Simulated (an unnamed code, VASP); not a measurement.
# Li3BrO: VASP beside the unnamed code

Aim: how closely do two programs agree when they are given the same cell, functional and k mesh?

Method: plane waves, with VASP 6.6.1 beside it; single point at LDA and dielectric response at LDA, in the unnamed code.

## (1) The starting structure

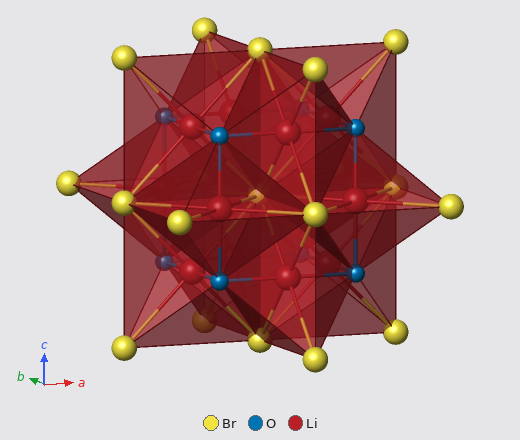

The cell as given, slightly off an axis (bromine yellow, oxygen blue, lithium red). Some periodic images of atoms are drawn too.

## (2) the unnamed code: single point, LDA

The unnamed code runs on its default PAW (the set named soft_2) files.

A single point gives forces, pressure and levels at one fixed geometry, so differences don't come from the geometry; what else differs is listed under the comparison.

Input file input.yaml:

```yaml
crystal:
  lattice:
    - [3.948643, 0.0, 0.0]
    - [0.0, 3.948643, 0.0]
    - [0.0, 0.0, 3.948643]
  atoms:
    - { symbol: Br, position: [0.5, 0.5, 0.5] }
    - { symbol: O, position: [0.0, 0.0, 0.0] }
    - { symbol: Li, position: [0.5, 0.0, 0.0] }
    - { symbol: Li, position: [0.0, 0.0, 0.5] }
    - { symbol: Li, position: [0.0, 0.5, 0.0] }
hamiltonian:
  xc: lda
  pseudopotentials: { kind: paw }
kpoints:
  mp_grid: { grid: [4, 4, 4] }
scf:
  occupations: { method: gaussian, width: 0.01 }
  n_extra_bands: 5
output:
  forces: true
  stress: true
  eigenvalues: true
```

Launch:

```sh
> dft run input.yaml --threads 2 --pin off --max-ram 4608MiB --backend cpu --events-out ev --progress --plain --runs-dir out
```

Numbers of over 12 decimals in the logs are rounded to 6 here.

The program printed:

```text
scf.n_extra_bands = 5 over 11 filled bands (N_el = 22.0): the run solves 16 bands
Engine: dft, aarch64-unknown-linux-gnu
Pseudopotentials: kind: paw
Pseudopotential: Br, paw, valence charge 7, recommended cutoff 420 eV (normal), Br.paw
Pseudopotential: O, paw, valence charge 6, recommended cutoff 420 eV (normal), O.paw
Pseudopotential: Li, paw, valence charge 3, recommended cutoff 420 eV (normal), Li.paw
Functional definition: SPW92
  exchange = slater_x
  correlation = pw_c
Crystal: 5 atoms, lattice volume = 61.566 Å³
Basis set: ecut = 420 eV, 1213 PW (Γ)
Bands: 16, of which v1, the nominal top of the filled ones, is band 11 counted from 1 (10 counted from 0)
Symmetry: 48 space group operations
Space group: Pm-3m (ITA 221), of the structure as read, at distance tolerance 3.9e-5 Å
k-points: 10 of 64
Non-local potential: Br, projectors of the file, l = 0: 2, l = 1: 2, l = 2: 2
Non-local potential: O, projectors of the file, l = 0: 2, l = 1: 2, l = 2: 1
Non-local potential: Li, projectors of the file, l = 0: 3, l = 1: 2, l = 2: 1
PAW form: soft (Blöchl's): semilocal exchange-correlation on the pseudo side does not see the compensation charge
PAW frozen core: Br, regenerated for the run's functional, and the local potential with it (the file was generated under x = pbe(κ = 0.804, μ = 0.219515), c = pbe(β = 0.066725))
PAW frozen core: O, regenerated for the run's functional, and the local potential with it (the file was generated under x = pbe(κ = 0.804, μ = 0.219515), c = pbe(β = 0.066725))
PAW one-centre angular grid: Br, 110 points (default); XC on 64 Gauss nodes
PAW one-centre angular grid: O, 110 points (default); XC on 64 Gauss nodes
PAW one-centre angular grid: Li, 110 points (default); XC on 64 Gauss nodes
Initial density: superposition of atomic densities (neutral atoms: chi_scale 0, normalization atom), corrected by the library's trained network
Initial wavefunctions: pseudopotential atomic-orbital guess
Functional: x = slater, c = lda
SCF iter   1: F=—  HF=-3860.443746 eV  |F-HF|=—  |Δ(HF+E_count)|=         —  Δρ=1.11e-2  dr2=6.47e-2  ethr=1.77e-3  ⟨swp⟩=6.1  Hψ=871  notcnv=0
preconditioner: auto → Resta (q_TF=auto, 2.298 Å⁻¹)  ε∞=3.3  [insulator: Δε(μ)=4.046 eV  Ē_g=12.380 eV  σ=0.010 eV  W_gap=1.00  n_scr=18 (ndim 8)  ℏωp=18.9 eV  f_vac=0.000  D(μ)=0.00/eV (n_scr^D=0)  ε∞_Penn≈3.3]
SCF iter   2: F=—  HF=-3860.419403 eV  |F-HF|=—  |Δ(HF+E_count)|=   2.43e-2  Δρ=5.07e-3  dr2=7.65e-3  ethr=2.94e-4  ⟨swp⟩=2.4  Hψ=351  notcnv=0  defer=7
SCF iter   3: F=—  HF=-3860.415772 eV  |F-HF|=—  |Δ(HF+E_count)|=   3.63e-3  Δρ=1.95e-3  dr2=1.91e-3  ethr=3.48e-5  ⟨swp⟩=2.0  Hψ=266  notcnv=0  defer=10
SCF iter   4: F=—  HF=-3860.414992 eV  |F-HF|=—  |Δ(HF+E_count)|=   7.80e-4  Δρ=3.72e-4  dr2=6.50e-5  ethr=8.69e-6  ⟨swp⟩=2.0  Hψ=295  notcnv=0  defer=10
SCF iter   5: F=—  HF=-3860.414988 eV  |F-HF|=—  |Δ(HF+E_count)|=   3.43e-6  Δρ=3.76e-5  dr2=7.24e-7  ethr=2.96e-7  ⟨swp⟩=1.3  Hψ=165  notcnv=0  defer=10
SCF iter   6: F=-3860.414988 eV  HF=-3860.414988 eV  |F-HF|=3.20e-9  |Δ(HF+E_count)|=   1.23e-7  Δρ=8.51e-6  dr2=3.56e-8  ethr=4.55e-10  ⟨swp⟩=9.4  Hψ=832  notcnv=0
SCF 1 converged in 6 iterations: F = -3860.414988 eV  dr2 = 3.56e-8
  greatest PAW one-centre occupation: 1.000 electrons in one spin orbital (limit 2), on the Li atom at site 4 (counted from 0), in its partial waves of l = 0
SCF converged after 6 iterations
Free energy (F): -3860.414988 eV
Harris-Foulkes:  -3860.414988 eV  (|F-HF|=3.20e-9)
Internal energy: -3860.414988 eV  (E = F + TS)
E sigma→0 (E₀):  -3860.414988 eV
Fermi energy:    5.663913 eV
--- Per-component energies (eV) ---
  E_band       = -259.354009
  E_kinetic    = 377.155206
  E_local      = -900.671806  (includes V_loc(G=0)·N_el)
  E_nonlocal   = 23.113590
  E_hartree    = 283.860472
  E_xc         = -368.575029
  E_vxc        = -243.479579  (∫ρ·V_xc dr)
  E_paw        = -2363.273853  (= ΣΔE_a)
  E_vpaw       = -83.191191  (= ΣTr[D̂ρ^β])
  E_aug_tail   = 0.002561  (compensation charges beyond the density's cutoff)
  E_ewald      = -912.329561
  E_core_change = 0.303433  (= ΣΔE_core)
  E_smearing   = -0.000000  (= −TS)
  E_closure    = 0.000000  (closes the sum)
  Σ components = -3860.414988   (vs F -3860.414988, Δ=0.00e0)
--- Forces (eV/Å), atoms counted from 1 ---
  atom   1  Br    -0.00000000    -0.00000000     0.00000000
  atom   2  O     -0.00000000    -0.00000000     0.00000000
  atom   3  Li    -0.00000000    -0.00000000    -0.00000000
  atom   4  Li     0.00000000     0.00000000     0.00000000
  atom   5  Li     0.00000000     0.00000000    -0.00000000
  max |Σ_I F_I| component: 2.03e-30 eV/Å
--- Stress (GPa, compression-positive) ---
       -3.253544      -0.000000       0.000000
        0.000000      -3.253544      -0.000000
        0.000000       0.000000      -3.253544
  P = ⅓ Tr σ = -3.2535 GPa (-32.535 kbar)
--- Band table (eV; the first three rows and the last of 10) ---
  k-point 0: bands = [... 7 lower, 0.5760, 3.1260, 3.1260, 3.1260, 7.9961, 9.6671, 9.6671, 14.9509, ... 1 higher]
  k-point 1: bands = [... 7 lower, 0.8968, 2.6474, 2.8154, 2.8154, 8.8389, 9.3924, 11.4119, 12.5336, ... 1 higher]
  k-point 2: bands = [... 7 lower, 1.4461, 2.2624, 2.2624, 2.4109, 9.1529, 9.5824, 11.7072, 11.7072, ... 1 higher]
  k-point 9: bands = [... 7 lower, -0.1494, 2.6117, 2.6117, 2.6117, 11.5653, 11.5653, 11.5653, 12.7697, ... 1 higher]
```

Elapsed: 0.62 s, on 2 threads of Arm Neoverse V1, shared host; peak memory 0.25 GiB.

The run ends at a pressure of -3.25 GPa.

## (3) VASP: single point, LDA

The same cell, functional (in two slightly different forms), mesh and smearing now go to VASP, with its own data sets and cutoff.

Lines of VASP's logs that name or quote its potential files are left out.

Input file INCAR:

```
SYSTEM = Li3BrO
PREC = Accurate
ENCUT = 530
EDIFF = 1E-08
NELM = 100
ISMEAR = 0
SIGMA = 0.01
LREAL = .FALSE.
ALGO = Normal
GGA = CA
NBANDS = 17
LORBIT = 11
LWAVE = .TRUE.
LCHARG = .FALSE.
KPAR = 4
```

Input file POSCAR:

```
Li3BrO
1.0
    3.9486430000      0.0000000000      0.0000000000
    0.0000000000      3.9486430000      0.0000000000
    0.0000000000      0.0000000000      3.9486430000
Br O Li
1 1 3
Direct
    0.5000000000      0.5000000000      0.5000000000
    0.0000000000      0.0000000000      0.0000000000
    0.5000000000      0.0000000000      0.0000000000
    0.0000000000      0.0000000000      0.5000000000
    0.0000000000      0.5000000000      0.0000000000
```

Input file KPOINTS:

```
Automatic mesh
0
Gamma
4 4 4
0 0 0
```

PAW data sets: Br, O and Li_sv (PBE family, release 64).

Launch:

```sh
> mpirun -np 4 vasp_std
```

The program printed:

```text
[banner, memory and clock lines left out]
running    4 mpi-ranks, on    1 nodes
 distrk:  each k-point on    1 cores,    4 groups
 distr:  one band on    1 cores,    1 groups

 POSCAR found type information on POSCAR BrO Li
 POSCAR found :  3 types and       5 ions
|                                                                             |
|               ----> ADVICE to this user running VASP <----                  |
|                                                                             |
|     You enforced a specific xc type in the INCAR file but a different       |
|     [... a line on the potential file left out ...]
|     I HOPE YOU KNOW WHAT YOU ARE DOING!                                     |
|                                                                             |

 LDA part: xc-table for (Slater(with rela. corr.)+CA(PZ))
 , standard interpolation
 POSCAR, INCAR and KPOINTS ok, starting setup
 FFT: planning ... GRIDC
 FFT: planning ... GRID_SOFT
 FFT: planning ... GRID
 WAVECAR not read
 entering main loop
       N       E                     dE             d eps       ncg     rms          rms(c)
DAV:   1     0.128867787673E+03    0.12887E+03   -0.10551E+04   340   0.137E+03
DAV:   2    -0.124486542584E+02   -0.14132E+03   -0.13731E+03   410   0.303E+02
DAV:   3    -0.265756617075E+02   -0.14127E+02   -0.14060E+02   651   0.734E+01
DAV:   4    -0.268347325516E+02   -0.25907E+00   -0.25874E+00   461   0.123E+01
DAV:   5    -0.268437161186E+02   -0.89836E-02   -0.89807E-02   518   0.157E+00    0.938E+00
DAV:   6    -0.232526471248E+02    0.35911E+01   -0.12535E+01   355   0.221E+01    0.395E+00
DAV:   7    -0.231381455630E+02    0.11450E+00   -0.12467E+00   446   0.579E+00    0.293E+00
DAV:   8    -0.230175252991E+02    0.12062E+00   -0.37074E-01   354   0.403E+00    0.709E-01
DAV:   9    -0.230008968606E+02    0.16628E-01   -0.12896E-01   425   0.182E+00    0.301E-01
DAV:  10    -0.230010330649E+02   -0.13620E-03   -0.14058E-02   409   0.674E-01    0.998E-02
DAV:  11    -0.230008876116E+02    0.14545E-03   -0.97453E-04   419   0.213E-01    0.251E-02
DAV:  12    -0.230008932195E+02   -0.56078E-05   -0.14794E-04   474   0.731E-02    0.114E-02
DAV:  13    -0.230008870102E+02    0.62093E-05   -0.48353E-05   415   0.395E-02    0.408E-03
DAV:  14    -0.230008872044E+02   -0.19423E-06   -0.21205E-06   392   0.947E-03    0.163E-03
DAV:  15    -0.230008871327E+02    0.71705E-07   -0.62600E-07   450   0.426E-03    0.671E-04
DAV:  16    -0.230008871347E+02   -0.19436E-08   -0.31083E-08   375   0.109E-03
   1 F= -.23000887E+02 E0= -.23000887E+02  d E =-.115024E-37
 writing wavefunctions
```

From OUTCAR (step 3):

```text
ion  position               nearest neighbor table
   1  0.500  0.500  0.500-
   2  0.000  0.000  0.000-   3 1.97   4 1.97   5 1.97   4 1.97   5 1.97   3 1.97
   3  0.500  0.000  0.000-   2 1.97   2 1.97
   4  0.000  0.000  0.500-   2 1.97   2 1.97
   5  0.000  0.500  0.000-   2 1.97   2 1.97

  LATTYP: Found a simple cubic cell.
 ALAT       =     3.9486430000

 Subroutine GETGRP returns: Found 48 space group operations
 (whereof 48 operations were pure point group operations)

The static configuration has the point symmetry O_h .

 Found     10 irreducible k-points:

   k-points           NKPTS =     10   k-points in BZ     NKDIM =     10   number of bands    NBANDS=     17

   dimension x,y,z NGX =    30 NGY =   30 NGZ =   30
   dimension x,y,z NGXF=    60 NGYF=   60 NGZF=   60

   ENCUT  =  530.0 eV  38.95 Ry    6.24 a.u.   7.41  7.41  7.41*2*pi/ulx,y,z

   NELECT =      22.0000    total number of electrons

 k-points in reciprocal lattice and weights: Automatic mesh
   0.00000000  0.00000000  0.00000000       0.016
   0.25000000  0.00000000  0.00000000       0.094
   0.50000000  0.00000000  0.00000000       0.047
   0.25000000  0.25000000  0.00000000       0.188
   0.50000000  0.25000000  0.00000000       0.188
   0.50000000  0.50000000  0.00000000       0.047
   0.25000000  0.25000000  0.25000000       0.125
   0.50000000  0.25000000  0.25000000       0.188
   0.50000000  0.50000000  0.25000000       0.094
   0.50000000  0.50000000  0.50000000       0.016

 average (electrostatic) potential at core
       1 -63.1695       2 -70.0286       3 -59.9518       4 -59.9518       5 -59.9518

 E-fermi :   1.8400

 k-point     1 :       0.0000    0.0000    0.0000
  band No.  band energies     occupation
    ...
      7      -1.2199      2.00000
      8      -1.2199      2.00000
      9       1.3350      2.00000
     10       1.3350      2.00000
     11       1.3350      2.00000
     12       6.2354      0.00000
     13       7.8643      0.00000
     14       7.8643      0.00000
     15      13.1376      0.00000
     16      13.1376      0.00000
    ...

 k-point     2 :       0.2500    0.0000    0.0000
  band No.  band energies     occupation
    ...
      7      -0.8984      2.00000
      8      -0.8984      2.00000
      9       0.8580      2.00000
     10       1.0232      2.00000
     11       1.0232      2.00000
     12       7.0664      0.00000
     13       7.5829      0.00000
     14       9.6185      0.00000
     15      10.7122      0.00000
     16      10.7122      0.00000
    ...

 k-point     3 :       0.5000    0.0000    0.0000
  band No.  band energies     occupation
    ...
      7      -0.3469      2.00000
      8      -0.3469      2.00000
      9       0.4678      2.00000
     10       0.4678      2.00000
     11       0.6226      2.00000
     12       7.3387      0.00000
     13       7.7984      0.00000
     14       9.8888      0.00000
     15       9.8888      0.00000
     16      11.2916      0.00000
    ...

  Total       -1.1841120     -1.1841120     -1.1841120     -0.0000000     -0.0000000      0.0000000
  in kB      -30.8148292    -30.8148292    -30.8148292     -0.0000000     -0.0000000      0.0000000
  external PRESSURE =     -30.8148292 kB  Pullay stress =       0.0000000 kB

  energy-cutoff  :      530.00
  volume of cell :       61.57
      direct lattice vectors                 reciprocal lattice vectors
     3.948643000  0.000000000  0.000000000     0.253251560  0.000000000  0.000000000
     0.000000000  3.948643000  0.000000000     0.000000000  0.253251560  0.000000000
     0.000000000  0.000000000  3.948643000     0.000000000  0.000000000  0.253251560

 POSITION                                       TOTAL-FORCE (eV/Angst)
 -----------------------------------------------------------------------------------
      1.97432      1.97432      1.97432         0.000000      0.000000      0.000000
      0.00000      0.00000      0.00000         0.000000      0.000000      0.000000
      1.97432      0.00000      0.00000         0.000000      0.000000      0.000000
      0.00000      0.00000      1.97432         0.000000      0.000000      0.000000
      0.00000      1.97432      0.00000         0.000000      0.000000      0.000000
 -----------------------------------------------------------------------------------
    total drift:                                0.000000     -0.000000      0.000000

  FREE ENERGIE OF THE ION-ELECTRON SYSTEM (eV)
  ---------------------------------------------------
  free  energy   TOTEN  =       -23.0008871347 eV

  energy  without entropy=      -23.0008871347  energy(sigma->0) =      -23.00088713

 total charge
# of ion       s       p       d       tot
------------------------------------------
    1        1.597   3.283   0.011   4.891
    2        1.526   3.449   0.000   4.975
    3        2.025   0.078   0.000   2.103
    4        2.025   0.078   0.000   2.103
    5        2.025   0.078   0.000   2.103
--------------------------------------------------
tot          9.198   6.965   0.011  16.174

[... 3 further parts left out ...]
```

The run ends at a pressure of -3.08 GPa.

## (4) Comparison

Known differences besides the PAW data sets themselves: the two LDA forms differ slightly; the cutoff is 420 eV in the unnamed code and 530 eV in VASP; the unnamed code makes its cores anew for this functional, VASP keeps those of its PBE data sets. Total energies have different zeros and are not compared.

Compared:

```tsv
quantity	unnamed code	VASP	difference
pressure (GPa)	-3.25	-3.08	-0.17
gap on the k mesh (eV)	4.246	4.235	+0.011
```

The unnamed code's pressure holds a Pulay correction of 0.29 GPa; VASP's holds none.

[end of part 1 of 2]

[Lines on the potential files, build, host, timing and source positions are cut from VASP's logs without a mark.]

[Logs are printed without paths, hosts, clocks, repeated set-up lines and the standing remarks that a program may print on its own settings, such as how far it seeks lower states.]

[Hosts, paths, dates, database ids (printed as entryN), source tags and the programs' standing remarks are cut or masked in the printed files.]
